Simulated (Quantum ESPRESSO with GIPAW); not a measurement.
# ²⁹Si powder pattern of SiS₂ at rest

SiS₂ in the orthorhombic space group Ibam. The magnetic shielding tensors come from a GIPAW calculation (PBEsol, Quantum ESPRESSO), after the atoms had been relaxed in the given cell. The plot shows what the Si site would give in a powder that doesn't spin, from the shielding tensor alone; couplings to other nuclei are left out, and 2.1 ppm of broadening is added. No reference line is used, so all values count from the isotropic shift.

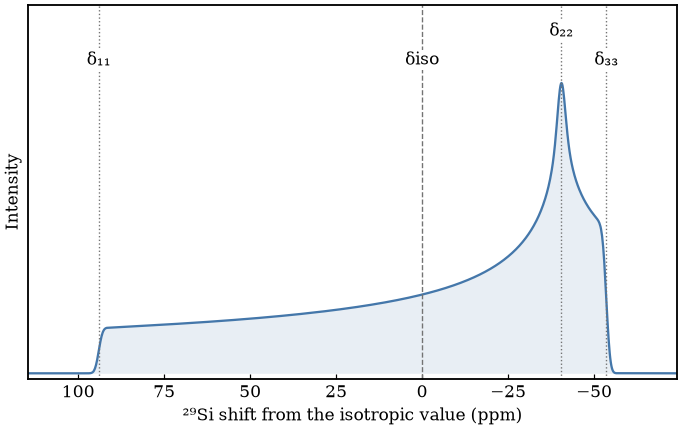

**At which shifts do the tensor's principal values lie?** 94.0, −40.5 and −53.6 ppm: the two ends and the peak between them.

**Where would the line stand under fast magic-angle spinning?** At zero, their mean.

**How large is the span?** 147.6 ppm.

Each Si atom has four S at 2.14 Å.

Measured cost of this study's runs, whether or not they are used above (PBEsol, SiS2, 6 atoms, k-mesh 6×6×6, cutoff 55 Ry), all on 4 MPI ranks of Arm Neoverse V1, shared host:

| program | run | wall time |
| --- | --- | --- |
| Quantum ESPRESSO's pw.x | SCF | 59 s |
| Quantum ESPRESSO's gipaw.x | NMR shieldings | 14 min |

Each time is that of one step. Some steps read the files of earlier runs, which need not all be listed here.

[This study's Quantum ESPRESSO runs used a patched development version (8.0dev).]
